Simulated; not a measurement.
# CH4 with CH6Si: superposition error and deformation, part 3 of 3

Gaussian basis. Earlier steps stand in the parts before.

## Step 22: B2PLYP/def2-TZVPPD

The inputs:

free-a/in.yaml

```yaml
crystal:
  periodic: [false, false, false]
  atoms:
    - {symbol: C, position_ang: [0.070731, 0.127928, -2.388594]}
    - {symbol: H, position_ang: [-0.928862, 0.560698, -2.417992]}
    - {symbol: H, position_ang: [0.018799, -0.877665, -1.972097]}
    - {symbol: H, position_ang: [0.716015, 0.746693, -1.765597]}
    - {symbol: H, position_ang: [0.476767, 0.082076, -3.398732]}
basis:
  gaussian: {orbitals: "def2-TZVPPD.json"}
hamiltonian: {xc: {name: B2PLYP}}
```

free-b/in.yaml

```yaml
crystal:
  periodic: [false, false, false]
  atoms:
    - {symbol: C, position_ang: [0.675788, -0.753414, 1.543933]}
    - {symbol: Si, position_ang: [-0.688536, 0.522776, 1.447170]}
    - {symbol: H, position_ang: [1.092279, -0.951878, 0.553943]}
    - {symbol: H, position_ang: [0.298080, -1.695067, 1.948355]}
    - {symbol: H, position_ang: [1.485665, -0.407125, 2.189774]}
    - {symbol: H, position_ang: [-0.172924, 1.803192, 0.891188]}
    - {symbol: H, position_ang: [-1.250825, 0.795268, 2.797740]}
    - {symbol: H, position_ang: [-1.793176, 0.046817, 0.571008]}
basis:
  gaussian: {orbitals: "def2-TZVPPD.json"}
hamiltonian: {xc: {name: B2PLYP}}
```

The same command starts each run, in its folder.

Command:

```console
$ dft run in.yaml --threads 4 --pin off --events-out ev --progress --plain --max-ram 9574MiB
```

Log of free-a, shortened:

```text
Functional definition: B2PLYP
  name "B2PLYP"
  cite "Grimme, J. Chem. Phys. 124, 034108 (2006) doi:10.1063/1.2148954"
  cite "Becke, Phys. Rev. A 38, 3098 (1988) doi:10.1103/PhysRevA.38.3098"
  cite "Lee, Yang & Parr, Phys. Rev. B 37, 785 (1988) doi:10.1103/PhysRevB.37.785"
[...]
583 factors; integrals over basis functions are off by at most 4.7e-4 eV
[...]
mean field -1099.97332357 eV, -40.4232740525 hartree, gradient 4.5e-6 eV, S^2 0.000000; 0 other end points of the search recorded, 0 dependent functions left out
1 core orbitals not correlated: weight in the atoms' cores, before any rotation towards them, 1.000 or more for the frozen orbitals, at most 0.000 for the correlated occupied ones
reference -1099.97343609 eV, -40.4232781875 hartree; 4, 4 occupied and 100, 100 virtual orbitals, 583 factors
second order -6.46465278 eV of doubles, -0.00000000 eV of singles
Total energy: -1101.71889234 eV, -40.4874225216 hartree
```

Output in free-b, shortened:

```text
[... 5 set-up lines as earlier in the session ...]
[...]
1026 factors; integrals over basis functions are off by at most 9.1e-4 eV
[...]
mean field -9005.88552978 eV, -330.9601888110 hartree, gradient 7.4e-6 eV, S^2 0.000000; 0 other end points of the search recorded, 0 dependent functions left out
6 core orbitals not correlated: weight in the atoms' cores, before any rotation towards them, 1.000 or more for the frozen orbitals, at most 0.000 for the correlated occupied ones
reference -9005.88568389 eV, -330.9601944745 hartree; 7, 7 occupied and 174, 174 virtual orbitals, 1026 factors
second order -10.54456019 eV of doubles, -0.00000000 eV of singles
Total energy: -9008.73271514 eV, -331.0648209432 hartree
```

They took 0.45 s (free-a), 2 s (free-b) on 4 threads of Arm Neoverse V1, shared host.

## Step 23: BLYP-D4/def2-TZVPPD

The same edit goes into each in.yaml of step 22 (free-a, free-b):

```diff
-hamiltonian: {xc: {name: B2PLYP}}
+hamiltonian: {xc: {name: BLYP}, dispersion: d4}
```

The same command starts each run, in its folder.

Command:

```console
$ dft run in.yaml --threads 4 --pin off --events-out ev --progress --plain --max-ram 9574MiB
```

Log of free-a, shortened:

```text
[... 4 set-up lines as earlier in the session ...]
[...]
410 factors; their error is unknown
[...]
mean field -1102.10562141 eV, -40.5016345529 hartree, gradient 6.1e-6 eV, S^2 0.000000; 0 other end points of the search recorded, 0 dependent functions left out
reference -1102.10589055 eV, -40.5016444436 hartree; 5, 5 occupied and 100, 100 virtual orbitals, 410 factors
Total energy: -1102.16300713 eV, -40.5037434390 hartree
```

Output in free-b, shortened:

```text
[... 4 set-up lines as earlier in the session ...]
[...]
833 factors; their error is unknown
[...]
mean field -9012.22544690 eV, -331.1931764678 hartree, gradient 3.4e-5 eV, S^2 0.000000; 0 other end points of the search recorded, 0 dependent functions left out
reference -9012.22579250 eV, -331.1931891681 hartree; 13, 13 occupied and 174, 174 virtual orbitals, 833 factors
Total energy: -9012.45687708 eV, -331.2016813701 hartree
```

They took 0.35 s (free-a), 1.1 s (free-b) on 4 threads of Arm Neoverse V1, shared host.

## Step 24: revPBE-D4/def2-TZVPPD

The same edit goes into each in.yaml of step 23 (free-a, free-b):

```diff
-hamiltonian: {xc: {name: BLYP}, dispersion: d4}
+hamiltonian: {xc: {name: revPBE}, dispersion: d4}
```

The same command starts each run, in its folder.

Command:

```console
$ dft run in.yaml --threads 4 --pin off --events-out ev --progress --plain --max-ram 9574MiB
```

Log of free-a, shortened:

```text
[... 4 set-up lines as earlier in the session ...]
[...]
410 factors; their error is unknown
[...]
mean field -1102.57773191 eV, -40.5189842938 hartree, gradient 3.6e-5 eV, S^2 0.000000; 0 other end points of the search recorded, 0 dependent functions left out
reference -1102.57777182 eV, -40.5189857602 hartree; 5, 5 occupied and 100, 100 virtual orbitals, 410 factors
Total energy: -1102.68825497 eV, -40.5230459412 hartree
```

Log of free-b, shortened:

```text
[... 4 set-up lines as earlier in the session ...]
[...]
833 factors; their error is unknown
[...]
mean field -9011.21106490 eV, -331.1558986168 hartree, gradient 3.5e-5 eV, S^2 0.000000; 0 other end points of the search recorded, 0 dependent functions left out
reference -9011.21111943 eV, -331.1559006209 hartree; 13, 13 occupied and 174, 174 virtual orbitals, 833 factors
Total energy: -9011.55779347 eV, -331.1686406568 hartree
```

Times: 0.3 s (free-a), 1 s (free-b) on 4 threads of Arm Neoverse V1, shared host.

## Step 25: B97M-V/def2-TZVPPD

The same edit goes into each in.yaml of step 24 (free-a, free-b):

```diff
-hamiltonian: {xc: {name: revPBE}, dispersion: d4}
+hamiltonian: {xc: {name: B97M-V}}
```

Each run has its own folder and the same command.

Command:

```console
$ dft run in.yaml --threads 4 --pin off --events-out ev --progress --plain --max-ram 9574MiB
```

Output in free-a, shortened:

```text
[... 5 set-up lines as earlier in the session ...]
  # Of w^i u^j: cxij and so on, Table III.
[...]
  gx(w, u) = cx00 + cx01*u + cx02*u^2 + (cx10 + cx11*u)*w
[...]
  gos(w, u) = cos00 + cos01*u + cos03*u^3 + cos10*w + cos32*w^3*u^2
[...]
      + integral(e_c_pw_mod_opposite_spin*gos(b97_w_opposite, b97_u_opposite)) + vv10(b, c)
410 factors; their error is unknown
[...]
mean field -1102.89648693 eV, -40.5306983245 hartree, gradient 4.5e-5 eV, S^2 0.000000; 0 other end points of the search recorded, 0 dependent functions left out
reference -1102.89652768 eV, -40.5306998222 hartree; 5, 5 occupied and 100, 100 virtual orbitals, 410 factors
Total energy: -1102.89652768 eV, -40.5306998222 hartree
```

Output in free-b, shortened:

```text
[... 5 set-up lines as earlier in the session ...]
  # Of w^i u^j: cxij and so on, Table III.
[...]
  gx(w, u) = cx00 + cx01*u + cx02*u^2 + (cx10 + cx11*u)*w
[...]
  gos(w, u) = cos00 + cos01*u + cos03*u^3 + cos10*w + cos32*w^3*u^2
[...]
      + integral(e_c_pw_mod_opposite_spin*gos(b97_w_opposite, b97_u_opposite)) + vv10(b, c)
833 factors; their error is unknown
[...]
mean field -9011.24509403 eV, -331.1571491641 hartree, gradient 2.3e-5 eV, S^2 0.000000; 0 other end points of the search recorded, 0 dependent functions left out
reference -9011.24515481 eV, -331.1571513978 hartree; 13, 13 occupied and 174, 174 virtual orbitals, 833 factors
Total energy: -9011.24515481 eV, -331.1571513978 hartree
```

Times: 1.1 s (free-a), 3.8 s (free-b) on 4 threads of Arm Neoverse V1, shared host.

## Step 26: HSE06-D4/def2-TZVPPD

Each input of step 25 (free-a, free-b) changes in the same lines:

```diff
-hamiltonian: {xc: {name: B97M-V}}
+hamiltonian: {xc: hse06, dispersion: d4}
```

One command serves all of them, each in its own folder.

Command:

```console
$ dft run in.yaml --threads 4 --pin off --events-out ev --progress --plain --max-ram 9574MiB
```

Log of free-a, shortened:

```text
[... 6 set-up lines as earlier in the session ...]
[...]
410 factors; their error is unknown
55 factors; integrals over basis functions are off by at most 2.8e-6 eV
[...]
mean field -1101.30903469 eV, -40.4723605308 hartree, gradient 1.4e-5 eV, S^2 0.000000; 0 other end points of the search recorded, 0 dependent functions left out
reference -1101.30906267 eV, -40.4723615589 hartree; 5, 5 occupied and 100, 100 virtual orbitals, 410 factors
Total energy: -1101.32627241 eV, -40.4729940055 hartree
```

free-b printed, shortened:

```text
[... 6 set-up lines as earlier in the session ...]
[...]
850 factors; their error is unknown
99 factors; integrals over basis functions are off by at most 3.6e-6 eV
[...]
mean field -9008.10614960 eV, -331.0417950842 hartree, gradient 4.6e-5 eV, S^2 0.000000; 0 other end points of the search recorded, 0 dependent functions left out
reference -9008.10618942 eV, -331.0417965474 hartree; 13, 13 occupied and 174, 174 virtual orbitals, 850 factors
Total energy: -9008.18395414 eV, -331.0446543484 hartree
```

They took 0.35 s (free-a), 1.3 s (free-b) on 4 threads of Arm Neoverse V1, shared host.

## Step 27: CCSD(T)/def2-TZVPPD

Each input of step 26 (free-a, free-b) changes in the same lines:

```diff
-hamiltonian: {xc: hse06, dispersion: d4}
+correlation: {method: ccsd_t}
```

Each run has its own folder and the same command.

Command:

```console
$ dft run in.yaml --threads 4 --pin off --events-out ev --progress --plain --max-ram 9574MiB
```

Log of free-a, shortened:

```text
[... 4 set-up lines as earlier in the session ...]
[...]
583 factors; integrals over basis functions are off by at most 4.7e-4 eV
[...]
mean field -1094.29004649 eV, -40.2144174721 hartree, gradient 1.3e-6 eV, S^2 0.000000; 0 other end points of the search recorded, 0 dependent functions left out
1 core orbitals not correlated: weight in the atoms' cores, before any rotation towards them, 1.000 or more for the frozen orbitals, at most 0.000 for the correlated occupied ones
reference -1094.29004649 eV, -40.2144174721 hartree; 4, 4 occupied and 100, 100 virtual orbitals, 583 factors
second order -5.39723900 eV of doubles, -0.00000000 eV of singles
cycle   1  -5.78966545 eV  change   -3.9e-1 eV  update   4.3e-2
[...]
cycle   8  -5.95016980 eV  change   -3.8e-6 eV  update   2.6e-6
perturbative correction -0.17213123 eV, -0.0063257061 hartree
Total energy: -1100.41234752 eV, -40.4394078853 hartree
```

Log of free-b, shortened:

```text
[... 4 set-up lines as earlier in the session ...]
[...]
1026 factors; integrals over basis functions are off by at most 9.1e-4 eV
[...]
mean field -8988.50984571 eV, -330.3216441990 hartree, gradient 2.3e-6 eV, S^2 0.000000; 0 other end points of the search recorded, 0 dependent functions left out
6 core orbitals not correlated: weight in the atoms' cores, before any rotation towards them, 1.000 or more for the frozen orbitals, at most 0.000 for the correlated occupied ones
reference -8988.50984571 eV, -330.3216441990 hartree; 7, 7 occupied and 174, 174 virtual orbitals, 1026 factors
second order -8.68922781 eV of doubles, -0.00000000 eV of singles
cycle   1  -9.43999824 eV  change   -7.5e-1 eV  update   6.4e-2
[...]
cycle   8  -9.75663079 eV  change   -7.0e-6 eV  update   1.4e-5
perturbative correction -0.31206516 eV, -0.0114681832 hartree
Total energy: -8998.57854166 eV, -330.6916619504 hartree
```

Wall times: 0.75 s (free-a), 11 s (free-b) on 4 threads of Arm Neoverse V1, shared host; peak memory 1.8 GiB.

## Step 28: The split

| method | interaction with counterpoise (kcal/mol) | without | superposition error | deformation | binding energy |
| --- | --- | --- | --- | --- | --- |
| PBE-D4 | -1.19 | -1.23 | 0.04 | 0.00 | -1.19 |
| revPBE-D4 | -1.04 | -1.07 | 0.03 | 0.00 | -1.03 |
| BLYP-D4 | -0.81 | -0.86 | 0.05 | 0.00 | -0.80 |
| r2SCAN-D4 | -0.86 | -0.90 | 0.04 | 0.00 | -0.86 |
| B97M-V | -0.88 | -0.92 | 0.04 | 0.00 | -0.88 |
| PBE0-D4 | -1.08 | -1.11 | 0.03 | 0.00 | -1.08 |
| B3LYP-D4 | -0.94 | -0.98 | 0.04 | 0.00 | -0.93 |
| HSE06-D4 | -1.07 | -1.10 | 0.03 | 0.00 | -1.07 |
| wB97X-V | -0.97 | -1.01 | 0.04 | 0.00 | -0.97 |
| wB97M-V | -0.88 | -0.94 | 0.05 | 0.00 | -0.88 |
| B2PLYP | -0.02 | -0.12 | 0.10 | 0.00 | -0.02 |
| Hartree-Fock | 0.61 | 0.58 | 0.03 | 0.00 | 0.61 |
| MP2 | -0.79 | -1.04 | 0.25 | 0.00 | -0.79 |

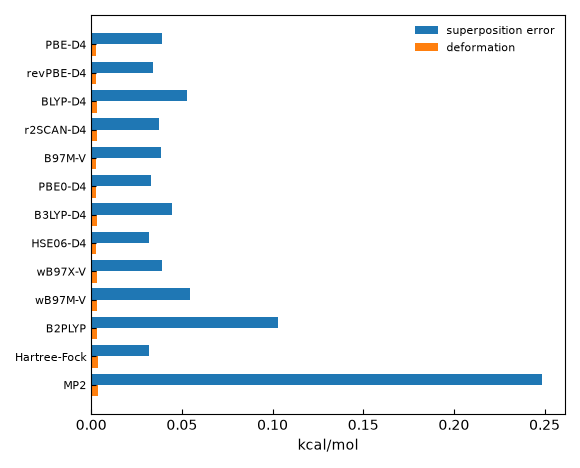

Superposition error and deformation energy by method.

## Step 29: Summary of results

The summary covers parts 1 to 3.

| quantity | value |
| --- | --- |
| interaction, MP2 | -0.79 kcal/mol |
| superposition error | 0.25 kcal/mol |
| deformation | 0.00 kcal/mol |
| binding energy | -0.79 kcal/mol |

In this basis the superposition error is 0.25 kcal/mol for MP2 and 0.04 kcal/mol on average for the plain functionals. Deformation takes back 0 % of the interaction.
